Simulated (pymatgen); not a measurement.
# X-ray and neutron powder patterns of SO₂F₂

SO₂F₂, tetragonal, space group P4₁2₁2 (No. 92), a = 5.117 Å and c = 11.304 Å (computed by DFT). The two patterns below are simulations from the same structure, for Cu Kα radiation (1.5418 Å) and neutrons of 1.909 Å (without magnetic scattering). The axis Q = 4π sin θ/λ doesn’t depend on the wavelength, so lines of the same planes stand at the same place.

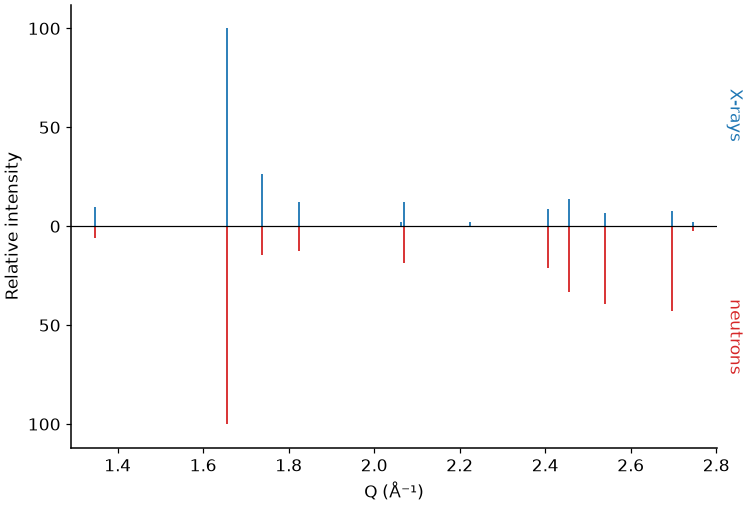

(102), at d = 3.793 Å, is the strongest line with both in the range shown. (202) goes from 8 % with X-rays to 43 % with neutrons. X-rays scatter from electrons, so S with 16 of them outweighs O with 8, and the atoms' scattering falls off towards high Q. Neutrons scatter from nuclei, without such a fall-off, and with scattering lengths that have nothing to do with the number of electrons: 2.8 fm for S, 5.7 fm for F and 5.8 fm for O. The X-ray pattern was computed with B factors of 0.4 to 0.5 Å², the neutron pattern with the atoms at rest. Both patterns are scaled to their strongest line in the range shown; lines under about 2 % are missing. The run says nothing on whether this crystal structure is the stable one.

What the underlying runs cost (pymatgen, SO2F2), all on 1 thread of Arm Neoverse V2, shared host:

| run | wall time |
| --- | --- |
| X-ray powder pattern | 1.2 s |
| neutron powder pattern | 1.4 s |
